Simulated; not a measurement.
# TaC (Fm-3m): stress along the axis against strain, fitted and tested on a withheld row

The database entry behind the starting cell differs from later determinations by our own check (0.1 to 0.3 % short, probably kX units), so it need not match the best structure at ambient conditions.

System: TaC (Fm-3m), 1 C and 1 Ta in the cell. From the study “TaC (Fm-3m) under uniaxial strain along [110]”.

Method: DFT LDA, scalar-relativistic, plane waves, PAW; PAW set soft_1. Settings shared by all rows: cutoff 420 eV, 16×16×16 k-mesh. Spin-orbit coupling is left out, which can matter for the heavy elements here. The runs are without spin polarisation, although the cell has an odd electron count. The PAW files were made for PBE; the program adapts parts of them to the functional of the run, but their partial waves stay those of PBE, an approximation that was not tested in this session. Only the zone centre was solved, so an instability at another wavevector cannot show here.

Stress is positive in compression; energies are extrapolated to zero smearing, and E0 is that at rest; the edges not held and the atoms are relaxed in each cell; all runs use 16×16×16 k points and Methfessel-Paxton smearing of 0.2 eV.

Computed values, one withheld:

```
strain (%)  stress along the axis (GPa)
        -4                        23.70
        -3                        17.66
        -2                        11.70
        -1                         5.79
         0                         0.00
         1                            ?
         2                       -10.83
         3                       -15.61
         4                       -19.91
```

Choose a law, fit it, and give the withheld stress along the axis (strain = 1 %).

**Law.** Hooke's law makes the stress proportional to the strain at first, and higher-order elasticity bends the line, so a cubic is fitted; stress is positive in compression. In symbols, σ = c0 + c1 x + c2 x² + c3 x³, x in %, with stress along the axis in GPa.

**Fit.** Least squares on 8 rows gives c0 = -0.023105, c1 = -5.6853, c2 = 0.11889 and c3 = 0.01475.

```
strain (%)  computed      fit  computed − fit
        -4     23.70   23.676           0.024
        -3     17.66   17.705          -0.045
        -2     11.70   11.705          -0.005
        -1      5.79    5.766           0.024
         0      0.00   -0.023           0.023
         2    -10.83  -10.800          -0.030
         3    -15.61  -15.611           0.001
         4    -19.91  -19.918           0.008
```

The slope at zero strain gives a Young’s modulus of −100 c1 = 569 GPa along [110].

**Prediction.** At strain = 1 % the law predicts -5.575 GPa. The computed value is -5.58 GPa, within one unit of its last digit of the prediction. The row lies between fitted rows, so this is an interpolation. The miss is of the size of the rounding of the printed values.

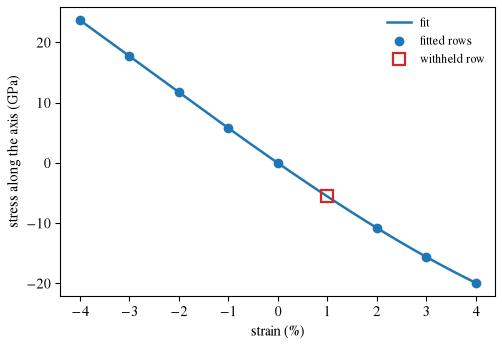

The rows, the fitted law and the withheld row.

Wall times in the study that this comes from, which may hold more runs than are used here (LDA, TaC, 2 atoms, k-mesh 16×16×16, cutoff 420 eV), all on 4 threads of Arm Neoverse V1, shared host:

| run | runs | wall time |
| --- | --- | --- |
| cell relaxation | 10 | 2.9 to 20 s each |
| DFPT phonons | 9 | 8.4 to 36 s each |

[Logs are printed without paths, hosts, clocks, repeated set-up lines and the standing remarks that a program may print on its own settings, such as how far it seeks lower states.]

[Hosts, paths, dates, database ids (printed as entryN), source tags and the programs' standing remarks are cut or masked in the printed files.]
